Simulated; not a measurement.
# Lattice dynamics of TbTl (Pm-3m)

Aim: the phonons of TbTl (Pm-3m) at a cell relaxed beforehand at this level. After the zone centre comes a 4×4×4 q mesh on a 12×12×12 k mesh.

Method: DFT PBEsol, scalar-relativistic, plane waves, PAW.

In doubt: a part-filled 4f shell, where there is one, can sit in one of many states, so energies may not be the lowest and differences between runs may mislead; derivatives with an open 4f shell can jump between states, which bears on forces and vibrations.

**1. The structure**

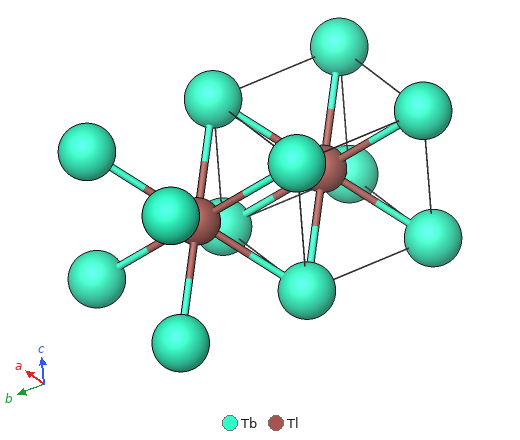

The cell as given, from a free direction (terbium teal, thallium brown). 1×2×1 cells are drawn. Some periodic images of atoms are drawn too.

**2. Zone-centre response**

The cell comes from relaxations at this level that are not shown. The zone centre comes first: it holds the modes that light can see, as far as symmetry allows. No field response is asked, since the mesh shows no gap.

Contents of input.yaml:

```yaml
crystal:
  lattice:
    - [3.7605563984, 0.0, 0.0]
    - [0.0, 3.7605563984, 0.0]
    - [0.0, 0.0, 3.7605563984]
  atoms:
    - { symbol: Tb, position: [0.0, 0.0, 0.0], spin: 6.49 }
    - { symbol: Tl, position: [0.5, 0.5, 0.5] }
kpoints:
  mp_grid: { grid: [12, 12, 12] }
hamiltonian:
  xc: pbesol
scf:
  occupations: { method: gaussian, width: 0.15 }
output:
  eigenvalues: true
  populations: true
magnetization:
  spin_polarized: true
phonons:
  method: dfpt
```

The run is started by

```console
> dft run input.yaml --threads 8 --pin off --max-ram 14336MiB --backend cpu --events-out ev --progress --plain --runs-dir out
```

Numbers of over 12 decimals in the logs are rounded to 6 here.

Output:

```text
Warning: where an SCF of this run starts from atoms to list the orders of its open shells, Tb (site 0, from 0) starts with 5.55 μB on its 4f shell and 0.55 μB on its 5d shell, in the place of the 6.49 μB that the deck gives it: its open shells can hold no more by Hund's first rule. To start from spheres of the given moment, type scf.initial_density.shell_occupations: []
Tb: projections on atomic orbitals take those of the free atom [Kr 4d10] 4f9 5s2 5p6 5d0 6s2, of charge +0.00 (hamiltonian.pseudopotentials.projection_atoms); the dataset's partial waves leave at most 4.5e-4 of an orbital's norm unspanned inside its sphere
Engine: dft, aarch64-unknown-linux-gnu
Pseudopotentials: kind: paw
Pseudopotential: Tb, paw, valence charge 19, recommended cutoff 420 eV (normal), Tb.paw
Pseudopotential: Tl, paw, valence charge 13, recommended cutoff 420 eV (normal), Tl.paw
Functional definition: PBEsol
  exchange = pbesol_x
  correlation = pbesol_c
Crystal: 2 atoms, lattice volume = 53.181 Å³
Basis set: ecut = 420 eV, 1021 PW (Γ), exchange–correlation on 54×54×54 points (8 copies of the dense FFT grid, shifted against one another)
Bands: 24, of which v1, the nominal top of the filled ones, is band 16 counted from 1 (15 counted from 0)
Symmetry: 48 space group operations
Space group: Pm-3m (ITA 221), of the structure as read, at distance tolerance 3.8e-5 Å
Magnetic group: BNS 221.92 (UNI 1594), of the structure as read, at distance tolerance 3.8e-5 Å
k-points: 84 of 1728
Non-local potential: Tb, projectors of the file, l = 0: 3, l = 1: 2, l = 2: 2, l = 3: 3
Non-local potential: Tl, projectors of the file, l = 0: 2, l = 1: 2, l = 2: 2, l = 3: 1
PAW form: soft (Blöchl's): semilocal exchange-correlation on the pseudo side does not see the compensation charge
PAW frozen core: Tb, regenerated for the run's functional, and the local potential with it (the file was generated under x = pbe(κ = 0.804, μ = 0.219515), c = pbe(β = 0.066725))
PAW frozen core: Tl, regenerated for the run's functional, and the local potential with it (the file was generated under x = pbe(κ = 0.804, μ = 0.219515), c = pbe(β = 0.066725))
PAW one-centre angular grid: Tb, 590 points (default); XC on 64 Gauss nodes
PAW one-centre angular grid: Tl, 590 points (default); XC on 64 Gauss nodes
Initial density: superposition of atomic densities (chi_scale 0.1, normalization cell)
Starting moments: Σ|m| = 6.49 μB on 1 of 2 sites
Initial wavefunctions: pseudopotential atomic-orbital guess
Functional: x = pbesol(κ = 0.804, μ = 0.123457), c = pbesol(β = 0.046)
SCF 1 converged in 12 iterations: F = -21133.710958 eV  dr2 = 3.62e-8
  greatest PAW one-centre occupation: 0.995 electrons in one spin orbital (limit 2), on the Tb atom at site 0 (counted from 0), in its partial waves of l = 0
Symmetry: 12 space group operations
k-points: 189 of 1728
Initial density: read from a saved state, or passed on in memory by an earlier SCF of this step, an earlier step, the calling program or the single point that the run made first
Starting moments: Σ|m| = 6.49 μB on 1 of 2 sites; this step starts from the density that it was given
Initial wavefunctions: those read from a saved state, or passed on in memory by an earlier step or the calling program
SCF 2 converged in 6 iterations: F = -21133.711598 eV  dr2 = 2.92e-8
Symmetry: 16 space group operations
k-points: 196 of 1728
SCF 3 converged in 6 iterations: F = -21133.711678 eV  dr2 = 2.88e-8
a single point of the input's cell can leave the moments in the input for a lower state (scf.lower_state_search): this run first made a single point of its cell. This run's own SCFs start from the density of the state that the single point found, with the moments in the input. The single point stayed on the moments in the input.
k-points: 196 of 1728 (irreducible under 8 space group operations, time reversal used)
Stability of the state it starts from, as read at its close in the collinear treatment: not read negative (Ritz values of 1 − χ₀K, real part plus size of imaginary part, from 0.40 to 0.45, by its mixing steps under the symmetry group of the SCF that read it); its run was given moments
iter 1 solved again at ethr=8.73e-10 eV; its pass at ethr=3.10e-3 eV (dr2=2.79e-7 eV) is discarded
SCF iter   1: F=—  HF=-21133.710958 eV  |F-HF|=—  |Δ(HF+E_count)|=         —  Δρ=7.75e-7 (↑7.19e-7 ↓7.75e-7)  dr2=8.04e-10  dr2_m=6.26e-11  M=6.028 μB ∫|m|=6.081 μB  β_m=0.65  ethr=8.73e-10  ⟨swp⟩=4.4  Hψ=83137  notcnv=0
preconditioner: auto → Kerker (q_TF=auto, 2.507 Å⁻¹)  [metal: Δε(μ)=0.003 eV  Ē_g=12.012 eV  σ=0.150 eV  W_gap=0.01  n_scr=18 (ndim 8)  ℏωp=27.9 eV  f_vac=0.000  D(μ)=8.97/eV (n_scr^D=146)]
spin=Collinear: Kerker preconditioning applied to the charge; magnetization (m = ρ↑ − ρ↓) channel mixes plain (no charge-response kernel on spin).
SCF iter   2: F=—  HF=-21133.710958 eV  |F-HF|=—  |Δ(HF+E_count)|=   4.74e-8  Δρ=4.62e-7 (↑4.62e-7 ↓2.60e-7)  dr2=1.70e-10  dr2_m=2.31e-11  M=6.028 μB ∫|m|=6.081 μB  β_m=0.42  ethr=2.51e-12  ⟨swp⟩=2.3  Hψ=16657  notcnv=0
SCF iter   3: F=—  HF=-21133.710958 eV  |F-HF|=—  |Δ(HF+E_count)|=  1.02e-10  Δρ=3.29e-7 (↑3.29e-7 ↓3.15e-7)  dr2=1.33e-10  dr2_m=1.83e-11  M=6.028 μB ∫|m|=6.081 μB  β_m=0.65  ethr=1.00e-12  ⟨swp⟩=2.1  Hψ=12220  notcnv=0
SCF iter   4: F=—  HF=-21133.710958 eV  |F-HF|=—  |Δ(HF+E_count)|=  8.00e-11  Δρ=1.11e-7 (↑9.50e-8 ↓1.11e-7)  dr2=1.24e-11  dr2_m=2.49e-12  M=6.028 μB ∫|m|=6.081 μB  β_m=0.78  ethr=1.00e-12  ⟨swp⟩=2.3  Hψ=15679  notcnv=0
SCF iter   5: F=—  HF=-21133.710958 eV  |F-HF|=—  |Δ(HF+E_count)|=  1.09e-11  Δρ=3.62e-8 (↑1.88e-8 ↓3.62e-8)  dr2=4.09e-13  dr2_m=2.85e-13  M=6.028 μB ∫|m|=6.081 μB  β_m=0.89  ethr=1.00e-12  ⟨swp⟩=1.0  Hψ=9408  notcnv=0
SCF iter   6: F=—  HF=-21133.710958 eV  |F-HF|=—  |Δ(HF+E_count)|=  1.09e-11  Δρ=1.84e-8 (↑5.19e-9 ↓1.84e-8)  dr2=2.56e-13  dr2_m=4.11e-14  M=6.028 μB ∫|m|=6.081 μB  β_m=0.94  ethr=1.00e-12  ⟨swp⟩=1.0  Hψ=9408  notcnv=0
SCF iter   7: F=-21133.710958 eV  HF=-21133.710958 eV  |F-HF|=0.00e0  |Δ(HF+E_count)|=  7.28e-12  Δρ=1.79e-8 (↑1.92e-9 ↓1.79e-8)  dr2=1.57e-13  dr2_m=3.43e-14  M=6.028 μB ∫|m|=6.081 μB  ethr=1.00e-12  ⟨swp⟩=4.2  Hψ=37643  notcnv=0
SCF 4 converged in 7 iterations: F = -21133.710958 eV  dr2 = 1.57e-13
DFPT response loops at Γ: preconditioner auto → Kerker (q_TF=auto, 2.507 Å⁻¹) (partly filled bands, converged f_vac=0.000); β = 1.00, the filter's whole step (`scf.mixing.beta` (0.30) is not read by the response loops under this deck's `scf.mixing.preconditioner`; to damp them name `kerker` or `kerker_dos`, under which they read `scf.mixing.beta`, and type it under 1.00, their step now; both keys bind the ground state too); Broyden in place of MSR1
SCF converged after 7 iterations
Magnetization: 6.0282 μB (19.0141 up, 12.9859 down)
Absolute magnetization: 6.0814 μB (∫|ρ↑−ρ↓|, with the PAW one-centre terms)
Spin contamination: 0.0605 ħ² per cell (⟨S²⟩ above its minimum at these occupations)
Per-site moments (μB) at R_I (Å): [(5.897784, 1.343404), (-0.019205, 1.343404)]
Free energy (F): -21133.710958 eV
Harris-Foulkes:  -21133.710958 eV  (|F-HF|=0.00e0)
Internal energy: -21133.610032 eV  (E = F + TS)
E sigma→0 (E₀):  -21133.660495 eV
Entropy (-TS):   -0.100926 eV (-50.463 meV/atom)
Fermi energy:    13.371216 eV
--- Per-component energies (eV) ---
  E_band       = 44.009795
  E_kinetic    = 687.786742
  E_local      = -3529.730860  (includes V_loc(G=0)·N_el)
  E_nonlocal   = 990.258381
  E_hartree    = 1403.205128
  E_xc         = -416.382295
  E_vxc        = -346.716821  (∫ρ·V_xc dr)
  E_paw        = -16631.998998  (= ΣΔE_a)
  E_vpaw       = -563.997904  (= ΣTr[D̂ρ^β])
  E_aug_tail   = 0.000029  (compensation charges beyond the density's cutoff)
  E_ewald      = -3637.524560
  E_core_change = 0.776401  (= ΣΔE_core)
  E_smearing   = -0.100926  (= −TS)
  E_closure    = 0.000000  (closes the sum)
  Σ components = -21133.710958   (vs F -21133.710958, Δ=0.00e0)
--- Band table (eV; the first three rows and the last of 392) ---
  k-point 0 ↑: bands = [... 12 lower, 9.1730, 9.2286, 9.2286, 9.2286, 9.8977, 13.1040, 13.1040, 16.7650, ... 4 higher]
  k-point 1 ↑: bands = [... 12 lower, 9.1748, 9.2238, 9.2312, 9.2312, 9.8982, 13.0328, 13.1124, 16.1782, ... 4 higher]
  k-point 2 ↑: bands = [... 12 lower, 9.1796, 9.2114, 9.2387, 9.2387, 9.8995, 12.6080, 13.1355, 15.4721, ... 4 higher]
  k-point 195 ↓: bands = [... 12 lower, 11.0538, 13.4854, 13.4854, 13.4854, 13.5326, 13.9001, 13.9001, 13.9001, ... 4 higher]
--- Phonons (Γ-DFPT): 2 representative perturbations + reference, on 196 of 1728 k-points (Σ response iterations 6) ---
  k mesh reduced under 8 symmetry operations, with k and −k counted as one. Each operation leaves every solved perturbation unchanged. A smaller set is not used because it would not reduce the number of displacements times k-points to solve
  ASR residual: 1.580e-5 → 0.000e0 eV/Å²; symmetrization residual: 1.730e-5 eV/Å²
  ASR residual per site (eV/Å²): 1.58e-5 1.12e-5
  Γ frequencies (cm⁻¹): 0.00 0.00 0.00 88.30 88.30 88.30
  non-analytic LO–TO correction: not included (Born effective charges unavailable; polar crystals: no LO–TO splitting at Γ)
--- Löwdin populations: 2 sites ---
  site symbol       q [e]    m [muB]
     0     Tb     18.8838     6.0174
     1     Tl     13.0675    -0.0140
  spilling = 0.001523 (of n_electrons = 32.000000)
```

The job ended after 49 s (8 threads of Arm Neoverse V2, shared host; peak memory 1.7 GiB).

Reading the cycles: dr2 is the Hartree energy of the density residual (eV), the measure of convergence; HF is the Harris–Foulkes estimate of the energy, which meets the free energy F at convergence.

This step gave:

```
magnetization                                           : 6.028 μB
absolute magnetization                                  : 6.081 μB
site moments                                            : 5.898, -0.01921 μB
volume per atom                                         : 26.59 Å³
gap on the k-mesh                                       : 0 eV
sum-rule residual before enforcement                    : 1.58e-5 eV/Å²
point group                                             : m-3m
highest optical mode at the zone centre (no LO-TO term) : 88.3 cm⁻¹
lowest optical zone-centre mode                         : 88.3 cm⁻¹
```

Patterns of degenerate modes are one choice out of their space. Modes at Γ, with each element's share of the kinetic energy:

```tsv
mode	frequency (cm⁻¹)	symmetry	Tb %	Tl %
1	0.0	acoustic	44	56
2	0.0	acoustic	44	56
3	0.0	acoustic	44	56
4	88.3	T1u	56	44
5	88.3	T1u	56	44
6	88.3	T1u	56	44
```

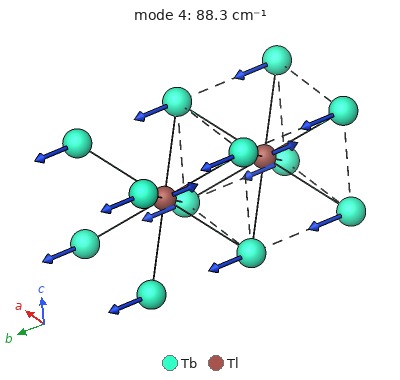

Displacement patterns of mode 4 at Γ; arrows are exaggerated. 1×2×1 cells are drawn. Some periodic images of atoms are drawn too.

Before it was imposed, the acoustic sum rule was missed by 1.6e-5 eV/Å². Small misses are needed for a sound result but don't prove that mesh and cutoff are converged. The lowest optical mode is real, 88.3 cm⁻¹.

(Continued in part 2 of 2.)

[Logs are printed without paths, hosts, clocks, repeated set-up lines and the standing remarks that a program may print on its own settings, such as how far it seeks lower states.]

[Hosts, paths, dates, database ids (printed as entryN), source tags and the programs' standing remarks are cut or masked in the printed files.]
